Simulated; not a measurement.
## LiTaO3 (R3c): V_Ta, q = −1

One charge state (−1) of a vacancy in LiTaO3 (R3c), run in a cell of 80 host atoms with 1 Ta taken out.

Calculated with an electronic-structure code; plane-wave PAW DFT, PBEsol; relaxation and single points of a defect supercell at fixed charge in a uniform background.

### 1. The structure

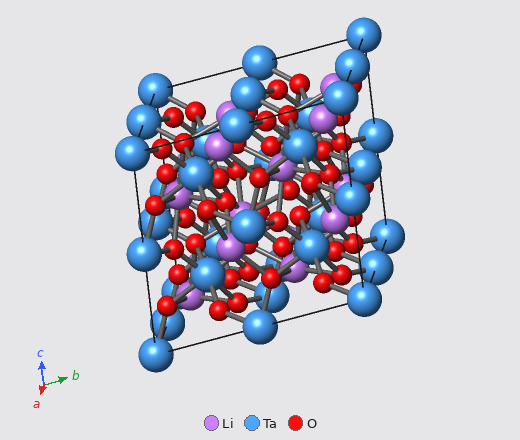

The cell as given, slightly off an axis (lithium purple, tantalum blue, oxygen red). Bonds to atoms that aren't drawn are left out. Some periodic images of atoms are drawn too.

The cell holds 79 atoms: 16 Li, 15 Ta and 48 O. Cell: a = 10.934 Å, b = 10.934 Å, c = 10.934 Å, α = 56.1°, β = 56.1°, γ = 56.1°. It derives from LiTaO3 (space group R3c). Nearest the centre at fractional (0.500, 0.500, 0.500): O55 at 1.92 Å, O67 at 1.92 Å, O36 at 1.92 Å, O29 at 2.06 Å, O48 at 2.06 Å, O14 at 2.06 Å, Li2 at 2.99 Å, Li30 at 3.05 Å. The cell carries charge −1.

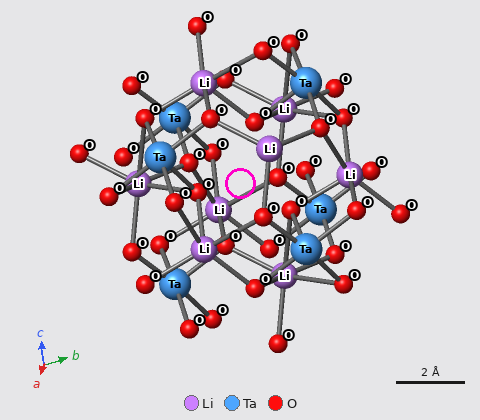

The atoms within 5 Å of the centre. A ring marks the centre wherever it is empty.

As a file:

```xyz
79
Lattice="5.1392 2.9671 9.1830 -5.1392 2.9671 9.1830 0.0000 -5.9342 9.1830" Properties=species:S:1:pos:R:3 pbc="T T T"
Li    0.0000    0.0000    3.8900
Li    0.0000    0.0000   10.7772
Ta    0.0000    0.0000    6.8761
O     0.6359    1.5305    7.8359
O    -0.9262    1.2690    5.5401
O     1.5621    0.1676    5.5401
O    -0.6359   -1.4367    5.5401
O    -1.6434   -0.2145    7.8359
O     1.0075   -1.3160    7.8359
Li    0.0000   -2.9671    8.4815
Li    0.0000   -2.9671   15.3687
Ta    0.0000   -2.9671   18.3549
Ta    0.0000   -2.9671   11.4676
O     0.6359   -1.4367   12.4274
O    -0.9262   -1.6981   10.1316
O     1.5621   -2.7995   10.1316
O    -0.6359   -4.4038   10.1316
O    -1.6434   -3.1816   12.4274
O     1.0075   -4.2831   12.4274
Li   -2.5696    1.4836    8.4815
Li   -2.5696    1.4836   15.3687
Ta   -2.5696    1.4836   18.3549
Ta   -2.5696    1.4836   11.4676
O    -1.9337    3.0140   12.4274
O    -3.4958    2.7526   10.1316
O    -1.0075    1.6512   10.1316
O    -3.2055    0.0469   10.1316
O    -4.2130    1.2690   12.4274
O    -1.5621    0.1676   12.4274
Li   -2.5696   -1.4836   13.0730
Li   -2.5696   -1.4836   19.9602
Ta   -2.5696   -1.4836   22.9464
Ta   -2.5696   -1.4836   16.0591
O    -1.9337    0.0469   17.0189
O    -3.4958   -0.2145   14.7231
O    -1.0075   -1.3160   14.7231
O    -3.2055   -2.9202   14.7231
O    -4.2130   -1.6981   17.0189
O    -1.5621   -2.7995   17.0189
Li    2.5696    1.4836    8.4815
Li    2.5696    1.4836   15.3687
Ta    2.5696    1.4836   18.3549
Ta    2.5696    1.4836   11.4676
O     3.2055    3.0140   12.4274
O     1.6434    2.7526   10.1316
O     4.1317    1.6512   10.1316
O     1.9337    0.0469   10.1316
O     0.9262    1.2690   12.4274
O     3.5771    0.1676   12.4274
Li    2.5696   -1.4836   13.0730
Li    2.5696   -1.4836   19.9602
Ta    2.5696   -1.4836   22.9464
Ta    2.5696   -1.4836   16.0591
O     3.2055    0.0469   17.0189
O     1.6434   -0.2145   14.7231
O     4.1317   -1.3160   14.7231
O     1.9337   -2.9202   14.7231
O     0.9262   -1.6981   17.0189
O     3.5771   -2.7995   17.0189
Li    0.0000    2.9671   13.0730
Li    0.0000    2.9671   19.9602
Ta    0.0000    2.9671   22.9464
Ta    0.0000    2.9671   16.0591
O     0.6359    4.4976   17.0189
O    -0.9262    4.2362   14.7231
O     1.5621    3.1347   14.7231
O    -0.6359    1.5305   14.7231
O    -1.6434    2.7526   17.0189
O     1.0075    1.6512   17.0189
Li    0.0000    0.0000   17.6645
Li    0.0000    0.0000   24.5517
Ta    0.0000    0.0000   27.5379
Ta    0.0000    0.0000   20.6506
O     0.6359    1.5305   21.6104
O    -0.9262    1.2690   19.3146
O     1.5621    0.1676   19.3146
O    -0.6359   -1.4367   19.3146
O    -1.6434   -0.2145   21.6104
O     1.0075   -1.3160   21.6104
```

Screening for the image-charge correction: ε∞ = (5.06, 5.06, 5.17), ε0 = (42.66, 42.66, 37.55), from a response run on this crystal (DFPT, PBEsol) at that run's own cell.

The cell's shortest repeat is 10.3 Å.

The run is spin-polarised, with the moment locked to 2 μB.

### 2. Geometry, PBEsol

Random displacements of about 0.05 Å break the site symmetry at the start, so that the relaxation can reach a distorted minimum if there is one. Forces are taken at one point at (¼, ¼, ¼). The cell holds 1 electron more than the neutral one, with a uniform background that keeps it neutral on the whole. The moment is locked at 2 μB to get this spin state; other moments, where tried, are runs of their own.

Input file qm1_M2.relax/input.yaml:

```yaml
crystal:
  lattice:
    - [2.56960308, 1.48356101, 4.59149847]
    - [-2.56960308, 1.48356101, 4.59149847]
    - [0.0, -2.96712207, 4.59149845]
  atoms:
    - { symbol: Li, position: [0.28240328, 0.28240328, 0.28240328] }
    - { symbol: Li, position: [0.78240328, 0.78240328, 0.78240328] }
    - { symbol: Ta, position: [0.99919127, 0.99919127, 0.99919127] }
    - { symbol: Ta, position: [0.49919127, 0.49919127, 0.49919127] }
    - { symbol: O, position: [0.86454189, 0.61706691, 0.22499564] }
    - { symbol: O, position: [0.36454189, 0.72499564, 0.11706691] }
    - { symbol: O, position: [0.72499564, 0.11706691, 0.36454189] }
    - { symbol: O, position: [0.11706691, 0.36454189, 0.72499564] }
    - { symbol: O, position: [0.22499564, 0.86454189, 0.61706691] }
    - { symbol: O, position: [0.61706691, 0.22499564, 0.86454189] }
  supercell: [2, 2, 2]
  defects: [{ vacancy: 2 }]
total_charge: -1
basis:
  ecutwfc: 420
  xc_grid: 2
hamiltonian:
  xc: pbesol
kpoints:
  mp_grid: { grid: [1, 1, 1], shift: [0.25, 0.25, 0.25] }
magnetization:
  spin_polarized: true
  initial_magnetization: 2
  spin_locking: { lock_magnetization: hard }
scf:
  occupations: { method: fixed }
  max_iter: 80
output:
  forces: true
  charged_corrections:
    epsilon: [5.06, 5.06, 5.17]
    static_epsilon: [42.66, 42.66, 37.55]
relax:
  f_tol: 0.02
  max_steps: 80
  random_displacement: { amplitude: 0.05, seed: 4964 }
checkpoint:
  write: "../qm1_M2.relax.run"
  compress: false
  write_wavefunctions: true
  write_every: 100000
```

The run is started by

```
> dft run input.yaml --threads 4 --pin off --max-ram 14131MiB --backend cpu --events-out ev --progress --plain --runs-dir out
```

Numbers of over 12 decimals in the logs are rounded to 6 here.

The program printed:

```text
[... repeated set-up lines and file paths are left out, and long positions are rounded to six places ...]
Engine: dft, aarch64-unknown-linux-gnu
Pseudopotentials: kind: paw
Pseudopotential: Li, paw, valence charge 3, recommended cutoff 420 eV (normal), Li.paw
Pseudopotential: Ta, paw, valence charge 13, recommended cutoff 420 eV (normal), Ta.paw
Pseudopotential: O, paw, valence charge 6, recommended cutoff 420 eV (normal), O.paw
Functional definition: PBEsol
  exchange = pbesol_x
  correlation = pbesol_c
Crystal: 79 atoms, lattice volume = 840.170 Å³
Basis set: ecut = 420 eV, 16399 PW (Γ), exchange–correlation on 150×150×150 points (8 copies of the dense FFT grid, shifted against one another)
Bands: 346, of which v1, the nominal top of the filled ones, is band 266 counted from 1 (265 counted from 0)
Symmetry: 1 space group operations
k-points: 1
Non-local potential: Li, projectors of the file, l = 0: 3, l = 1: 2, l = 2: 1
Non-local potential: Ta, projectors of the file, l = 0: 3, l = 1: 2, l = 2: 2, l = 3: 1
Non-local potential: O, projectors of the file, l = 0: 2, l = 1: 2, l = 2: 1
PAW form: soft (Blöchl's): semilocal exchange-correlation on the pseudo side does not see the compensation charge
PAW frozen core: Ta, regenerated for the run's functional, and the local potential with it (the file was generated under x = pbe(κ = 0.804, μ = 0.219515), c = pbe(β = 0.066725))
PAW frozen core: O, regenerated for the run's functional, and the local potential with it (the file was generated under x = pbe(κ = 0.804, μ = 0.219515), c = pbe(β = 0.066725))
PAW one-centre angular grid: Li, 110 points (default); XC on 64 Gauss nodes
PAW one-centre angular grid: Ta, 590 points (default); XC on 64 Gauss nodes
PAW one-centre angular grid: O, 110 points (default); XC on 64 Gauss nodes
Initial density: superposition of atomic densities (chi_scale 0.1, normalization cell, long waves kept (reshape's long-wave potential 0.45 eV rms))
Starting moments: Σ|m| = 2 μB on 79 of 79 sites
Initial wavefunctions: pseudopotential atomic-orbital guess
Functional: x = pbesol(κ = 0.804, μ = 0.123457), c = pbesol(β = 0.046)
SCF iter   1: F=—  HF=-177343.920244 eV  |F-HF|=—  |Δ(HF+E_count)|=         —  Δρ=4.73e-2 (↑3.51e-2 ↓4.73e-2)  dr2=7.01e1  dr2_m=9.84e-1  M=2.000 μB ∫|m|=2.091 μB  β_m=0.30  ethr=3.10e-3  ⟨swp⟩=5.0  Hψ=2138  notcnv=0  defer=150
preconditioner: auto → Resta (q_TF=auto, 2.528 Å⁻¹)  ε∞=5.0  [insulator: Δε(μ)=0.102 eV  Ē_g=12.518 eV  n_scr=222 (ndim 8)  ℏωp=25.0 eV  f_vac=0.000  ε∞_Penn≈5.0]
spin=Collinear: Resta preconditioning applied to the charge; magnetization (m = ρ↑ − ρ↓) channel mixes plain (no charge-response kernel on spin).
SCF iter   2: F=—  HF=-177338.746065 eV  |F-HF|=—  |Δ(HF+E_count)|=    5.17e0  Δρ=3.89e-2 (↑2.88e-2 ↓3.89e-2)  dr2=4.52e1  dr2_m=8.13e-1  M=2.000 μB ∫|m|=2.103 μB  β_m=0.32  ethr=3.10e-3  ⟨swp⟩=3.0  Hψ=1080  notcnv=0  defer=153
SCF iter   3: F=—  HF=-177338.415635 eV  |F-HF|=—  |Δ(HF+E_count)|=   3.30e-1  Δρ=3.60e-2 (↑2.47e-2 ↓3.60e-2)  dr2=3.37e1  dr2_m=8.47e-1  M=2.000 μB ∫|m|=2.137 μB  β_m=0.28  ethr=3.10e-3  ⟨swp⟩=3.0  Hψ=1098  notcnv=0  defer=150
SCF iter   4: F=—  HF=-177336.671606 eV  |F-HF|=—  |Δ(HF+E_count)|=    1.74e0  Δρ=3.45e-2 (↑2.16e-2 ↓3.45e-2)  dr2=3.90e1  dr2_m=7.52e-1  M=2.000 μB ∫|m|=2.181 μB  β_m=0.49  ethr=3.10e-3  ⟨swp⟩=2.0  Hψ=704  notcnv=0  defer=150
SCF iter   5: F=—  HF=-177337.854532 eV  |F-HF|=—  |Δ(HF+E_count)|=    1.18e0  Δρ=3.42e-2 (↑2.15e-2 ↓3.42e-2)  dr2=3.35e1  dr2_m=8.10e-1  M=2.000 μB ∫|m|=2.218 μB  β_m=0.37  ethr=3.10e-3  ⟨swp⟩=3.0  Hψ=1038  notcnv=0  defer=153
SCF iter   6: F=—  HF=-177336.846088 eV  |F-HF|=—  |Δ(HF+E_count)|=    1.01e0  Δρ=3.23e-2 (↑1.54e-2 ↓3.23e-2)  dr2=3.01e1  dr2_m=9.69e-1  M=2.000 μB ∫|m|=2.255 μB  β_m=0.35  ethr=3.10e-3  ⟨swp⟩=2.0  Hψ=871  notcnv=0  defer=150
SCF iter   7: F=—  HF=-177337.015122 eV  |F-HF|=—  |Δ(HF+E_count)|=   1.69e-1  Δρ=3.46e-2 (↑1.81e-2 ↓3.46e-2)  dr2=3.79e1  dr2_m=1.04e0  M=2.000 μB ∫|m|=2.299 μB  β_m=0.28  ethr=3.10e-3  ⟨swp⟩=2.0  Hψ=700  notcnv=0  defer=150
SCF iter   8: F=—  HF=-177335.839865 eV  |F-HF|=—  |Δ(HF+E_count)|=    1.18e0  Δρ=2.67e-2 (↑1.54e-2 ↓2.67e-2)  dr2=2.35e1  dr2_m=5.88e-1  M=2.000 μB ∫|m|=2.294 μB  β_m=0.29  ethr=3.10e-3  ⟨swp⟩=2.0  Hψ=727  notcnv=0  defer=151
SCF iter   9: F=—  HF=-177335.236401 eV  |F-HF|=—  |Δ(HF+E_count)|=   6.03e-1  Δρ=2.12e-2 (↑1.06e-2 ↓2.12e-2)  dr2=1.21e1  dr2_m=5.30e-1  M=2.000 μB ∫|m|=2.317 μB  β_m=0.32  ethr=3.10e-3  ⟨swp⟩=2.0  Hψ=545  notcnv=0  defer=150
SCF iter  10: F=—  HF=-177334.991495 eV  |F-HF|=—  |Δ(HF+E_count)|=   2.45e-1  Δρ=1.36e-2 (↑1.36e-2 ↓1.31e-2)  dr2=6.44e0  dr2_m=3.75e-1  M=2.000 μB ∫|m|=2.478 μB  β_m=0.31  ethr=2.28e-3  ⟨swp⟩=1.0  Hψ=627  notcnv=0  defer=150
SCF iter  11: F=—  HF=-177335.001604 eV  |F-HF|=—  |Δ(HF+E_count)|=   1.01e-2  Δρ=1.18e-2 (↑9.19e-3 ↓1.18e-2)  dr2=2.60e0  dr2_m=3.53e-1  M=2.000 μB ∫|m|=2.866 μB  β_m=0.24  ethr=1.21e-3  ⟨swp⟩=2.0  Hψ=649  notcnv=0  defer=151
SCF iter  12: F=—  HF=-177335.028792 eV  |F-HF|=—  |Δ(HF+E_count)|=   2.72e-2  Δρ=1.11e-2 (↑1.11e-2 ↓1.04e-2)  dr2=1.65e0  dr2_m=5.85e-1  M=2.000 μB ∫|m|=3.519 μB  β_m=0.32  ethr=4.89e-4  ⟨swp⟩=2.0  Hψ=545  notcnv=0  defer=151
SCF iter  13: F=—  HF=-177335.165781 eV  |F-HF|=—  |Δ(HF+E_count)|=   1.37e-1  Δρ=1.37e-2 (↑6.38e-3 ↓1.37e-2)  dr2=2.90e0  dr2_m=4.64e-1  M=2.000 μB ∫|m|=3.307 μB  β_m=0.14  ethr=3.11e-4  ⟨swp⟩=2.0  Hψ=703  notcnv=0  defer=151
SCF iter  14: F=—  HF=-177335.185949 eV  |F-HF|=—  |Δ(HF+E_count)|=   2.02e-2  Δρ=1.00e-2 (↑6.30e-3 ↓1.00e-2)  dr2=1.87e0  dr2_m=2.63e-1  M=2.000 μB ∫|m|=3.639 μB  β_m=0.27  ethr=3.11e-4  ⟨swp⟩=2.0  Hψ=922  notcnv=0  defer=151
SCF iter  15: F=—  HF=-177335.241177 eV  |F-HF|=—  |Δ(HF+E_count)|=   5.52e-2  Δρ=8.09e-3 (↑8.09e-3 ↓6.05e-3)  dr2=1.88e0  dr2_m=8.53e-2  M=2.000 μB ∫|m|=4.004 μB  β_m=0.27  ethr=3.11e-4  ⟨swp⟩=2.5  Hψ=947  notcnv=0  defer=151
SCF iter  16: F=—  HF=-177335.174705 eV  |F-HF|=—  |Δ(HF+E_count)|=   6.65e-2  Δρ=6.87e-3 (↑3.87e-3 ↓6.87e-3)  dr2=4.57e-1  dr2_m=1.05e-1  M=2.000 μB ∫|m|=3.852 μB  β_m=0.63  ethr=3.11e-4  ⟨swp⟩=2.0  Hψ=637  notcnv=0  defer=150
SCF iter  17: F=—  HF=-177335.241101 eV  |F-HF|=—  |Δ(HF+E_count)|=   6.64e-2  Δρ=2.06e-2 (↑3.13e-3 ↓2.06e-2)  dr2=5.09e0  dr2_m=8.16e-1  M=2.000 μB ∫|m|=3.851 μB  β_m=0.59  ethr=8.59e-5  ⟨swp⟩=2.5  Hψ=860  notcnv=0  defer=150  recentre
SCF iter  18: F=—  HF=-177335.256901 eV  |F-HF|=—  |Δ(HF+E_count)|=   1.58e-2  Δρ=1.69e-2 (↑5.64e-3 ↓1.69e-2)  dr2=3.89e0  dr2_m=5.98e-1  M=2.000 μB ∫|m|=3.923 μB  β_m=0.53  ethr=8.59e-5  ⟨swp⟩=2.5  Hψ=839  notcnv=0  defer=151
[...]
relax step   7: F+E_penalty+E_count = -177337.83293565 eV  Δ(F+E_penalty+E_count) = +5.693e-2 eV  max|allowed force component| = 1.088e0 eV/Å  Δτ_max = 0.1125 Å  (13 SCF iters, dr2 threshold 8.28e-6 eV, rejected (line search))
relax step   8: F+E_penalty+E_count = -177337.91981589 eV  Δ(F+E_penalty+E_count) = -2.995e-2 eV  max|allowed force component| = 1.749e-1 eV/Å  Δτ_max = 0.0514 Å  (14 SCF iters, accepted)
relax step   9: F+E_penalty+E_count = -177337.92453219 eV  Δ(F+E_penalty+E_count) = -4.716e-3 eV  max|allowed force component| = 1.935e-1 eV/Å  Δτ_max = 0.0123 Å  (10 SCF iters, dr2 threshold 1.54e-5 eV, accepted)
relax step  10: F+E_penalty+E_count = -177337.89723578 eV  Δ(F+E_penalty+E_count) = +2.730e-2 eV  max|allowed force component| = 6.353e-1 eV/Å  Δτ_max = 0.1500 Å  (9 SCF iters, dr2 threshold 2.16e-5 eV, rejected (line search))
relax step  11: F+E_penalty+E_count = -177337.94182895 eV  Δ(F+E_penalty+E_count) = -1.730e-2 eV  max|allowed force component| = 2.094e-1 eV/Å  Δτ_max = 0.0582 Å  (14 SCF iters, accepted)
relax step  12: F+E_penalty+E_count = -177337.95611660 eV  Δ(F+E_penalty+E_count) = -1.429e-2 eV  max|allowed force component| = 2.299e-1 eV/Å  Δτ_max = 0.0734 Å  (7 SCF iters, dr2 threshold 4.38e-5 eV, accepted)
relax step  13: F+E_penalty+E_count = -177337.96187316 eV  Δ(F+E_penalty+E_count) = -5.757e-3 eV  max|allowed force component| = 8.705e-2 eV/Å  Δτ_max = 0.0093 Å  (5 SCF iters, dr2 threshold 5.29e-5 eV, accepted)
relax step  14: F+E_penalty+E_count = -177337.96537686 eV  Δ(F+E_penalty+E_count) = -3.504e-3 eV  max|allowed force component| = 3.737e-2 eV/Å  Δτ_max = 0.0245 Å  (7 SCF iters, dr2 threshold 1.09e-6 eV, accepted)
relax step  15: F+E_penalty+E_count = -177337.96662243 eV  Δ(F+E_penalty+E_count) = -1.246e-3 eV  max|allowed force component| = 3.131e-2 eV/Å  Δτ_max = 0.0196 Å  (9 SCF iters, accepted)
relax step  16: F+E_penalty+E_count = -177337.96685204 eV  Δ(F+E_penalty+E_count) = -2.296e-4 eV  max|allowed force component| = 3.184e-2 eV/Å  Δτ_max = 0.0103 Å  (8 SCF iters, accepted)
relax step  17: F+E_penalty+E_count = -177337.96702531 eV  Δ(F+E_penalty+E_count) = -1.733e-4 eV  max|allowed force component| = 1.317e-2 eV/Å  Δτ_max = 0.0056 Å  (6 SCF iters, dr2 threshold 7.12e-7 eV, accepted)
iter 1 solved again at ethr=4.65e-11 eV; its pass at ethr=3.10e-3 eV (dr2=2.47e-7 eV) is discarded
SCF iter   1: F=—  HF=-177337.967025 eV  |F-HF|=—  |Δ(HF+E_count)|=         —  Δρ=3.38e-6 (↑3.38e-6 ↓2.16e-6)  dr2=2.47e-7  dr2_m=1.54e-8  M=2.000 μB ∫|m|=4.290 μB  β_m=0.30  ethr=4.65e-11  ⟨swp⟩=1.0  Hψ=1572  notcnv=0  defer=149
SCF iter   2: F=-177337.967025 eV  HF=-177337.967025 eV  |F-HF|=1.80e-9  |Δ(HF+E_count)|=   1.53e-8  Δρ=1.39e-6 (↑1.39e-6 ↓1.30e-6)  dr2=5.98e-8  dr2_m=4.15e-9  M=2.000 μB ∫|m|=4.290 μB  ethr=1.88e-11  ⟨swp⟩=2.0  Hψ=1579  notcnv=0
SCF 18 converged in 2 iterations: F = -177337.967025 eV  dr2 = 5.98e-8
relax step  18: F+E_penalty+E_count = -177337.96702544 eV  Δ(F+E_penalty+E_count) = -1.253e-7 eV  max|allowed force component| = 1.316e-2 eV/Å  Δτ_max = 0.0000 Å  (2 SCF iters, accepted)
NSCF: frozen V_eff on 1 k-points
the band table was solved once a step of the walk had ended and its energy, with any forces and stress, was formed, with the checks that follow a solve (3019 applications of the Hamiltonian). They found nothing against the state; [...]
SCF converged after 2 iterations
Magnetization: 2.0000 μB (267.0000 up, 265.0000 down)
Absolute magnetization: 4.2959 μB (∫|ρ↑−ρ↓|, with the PAW one-centre terms)
Spin contamination: 1.0071 ħ² per cell (⟨S²⟩ above its minimum at these occupations)
Per-site moments (μB) at R_I (Å): [(1.5233218035811062e-5, 0.819866), (0.000747192, 0.801901), (-9.370617297699286e-5, 0.787766), [... 76 left out ...]
Free energy (F): -177337.967025 eV
Harris-Foulkes:  -177337.967025 eV  (|F-HF|=1.80e-9)
Internal energy: -177337.967025 eV  (E = F + TS)
E sigma→0 (E₀):  -177337.967025 eV
Fermi energy:    7.260977 (↑ 7.232792, ↓ 7.260977) eV
--- Per-component energies (eV) ---
  E_band       = -4736.714058
  E_kinetic    = 14223.950657
  E_local      = -32685.116683  (includes V_loc(G=0)·N_el)
  E_nonlocal   = 2056.688094
  E_hartree    = 11536.752668
  E_xc         = -6922.631461
  E_vxc        = -7765.221186  (∫ρ·V_xc dr)
  E_paw        = -131725.404953  (= ΣΔE_a)
  E_vpaw       = -3640.642206  (= ΣTr[D̂ρ^β])
  E_aug_tail   = 0.120338  (compensation charges beyond the density's cutoff)
  E_ewald      = -33827.224202
  E_core_change = 4.898517  (= ΣΔE_core)
  E_smearing   = -0.000000  (= −TS)
  E_closure    = -0.000000  (closes the sum)
  E_deformation_potential = -17.576737  (in the stress; not in F)
  Σ components = -177337.967025   (vs F -177337.967025, Δ=0.00e0)
--- Forces (eV/Å), atoms counted from 1 ---
  atom   1  Li     0.00052127     0.00062042     0.00027730
  atom   2  Li    -0.00012022    -0.00079024    -0.00053036
  [... 11 atoms left out ...]
  atom  14  O     -0.00123212     0.00036982    -0.00090687
  [... 14 atoms left out ...]
  atom  29  O      0.00267105    -0.00587248     0.00353978
  atom  30  Li     0.00090951    -0.00140399     0.00062446
  [... 5 atoms left out ...]
  atom  36  O     -0.00012227     0.00014070    -0.00171610
  [... 11 atoms left out ...]
  atom  48  O     -0.00081095     0.00007970    -0.00005547
  [... 1 atom left out ...]
  atom  50  Li     0.00147748    -0.00106349    -0.00061669
  [... 4 atoms left out ...]
  atom  55  O     -0.00092517    -0.00090896    -0.00071504
  [... 4 atoms left out ...]
  atom  60  Li    -0.00039035     0.00055878     0.00079110
  [... 6 atoms left out ...]
  atom  67  O     -0.00011039    -0.00044409    -0.00138189
  [... 12 atoms left out ...]
  max |Σ_I F_I| component: 4.69e-5 eV/Å
--- Charged-cell corrections in eV (Makov–Payne, q = -1.000 e, ε = [42.660, 42.660, 37.550]) ---
  F (periodic)     = -177337.967025  (uncorrected; the corrections below are reported, never added to it)
  E_corr1          = +0.053693  (monopole, q²α_M/2ε̄L, of the cell on which ε is isotropic)
  F Makov-Payne    = -177337.913332  (F + E_corr1; no measured alignment; for a localised charge, not one spread in a band: unchecked)
  no potential alignment in this run, which stands beside a crystal: run the host's input off dft write-host-input, and read the two finished runs by dft place-levels (neither reads a slab, a wire or a sheet, whose cell leaves a vacuum)
--- Band table (eV) ---
  k-point 0 ↑: bands = ["-59.8515", "-59.8392", "-59.8305", "-59.7949", [... 338 left out ...] "17.5305", "17.6097", "17.6289", "17.7072"]
  k-point 0 ↓: bands = ["-59.8508", "-59.8393", "-59.8311", "-59.7960", [... 338 left out ...] "17.5455", "17.6364", "17.6516", "17.7112"]
--- Relaxed structure (18 steps of the walk, 16 accepted, 0 SCFs on fresh bases) ---
  F+E_penalty+E_count = -177337.96702544 eV   max|allowed force component| = 1.316e-2 eV/Å
  atoms:
    - { symbol: Li, position: [0.141635, 0.144102, 0.139183] }
    - { symbol: Li, position: [0.410860, 0.410504, 0.413911] }
    [... 11 atoms left out ...]
    - { symbol: O, position: [0.431376, 0.292237, 0.620414] }
    [... 14 atoms left out ...]
    - { symbol: O, position: [0.260627, 0.616498, 0.439442] }
    - { symbol: Li, position: [0.153017, 0.630371, 0.642022] }
    [... 5 atoms left out ...]
    - { symbol: O, position: [0.315713, 0.561307, 0.716401] }
    [... 11 atoms left out ...]
    - { symbol: O, position: [0.615659, 0.433597, 0.292711] }
    [... 1 atom left out ...]
    - { symbol: Li, position: [0.636113, 0.169258, 0.619333] }
    [... 4 atoms left out ...]
    - { symbol: O, position: [0.722775, 0.317245, 0.558661] }
    [... 4 atoms left out ...]
    - { symbol: Li, position: [0.633164, 0.632217, 0.165754] }
    [... 6 atoms left out ...]
    - { symbol: O, position: [0.560057, 0.718860, 0.320335] }
    [... 12 atoms left out ...]
```

It took 8.7 min on 4 threads of Arm Neoverse V2, shared host; peak memory 3.4 GiB.

[end of part 1 of 2]

[Logs are printed without paths, hosts, clocks, repeated set-up lines and the standing remarks that a program may print on its own settings, such as how far it seeks lower states.]

[Hosts, paths, dates, database ids (printed as entryN), source tags and the programs' standing remarks are cut or masked in the printed files.]

[A defect's name tells the site on which it was built; relaxed atoms can leave that site.]

[For some hosts the program warned that the k-mesh of the response run may be too coarse for force constants and the static dielectric constant; such warnings are not shown here.]
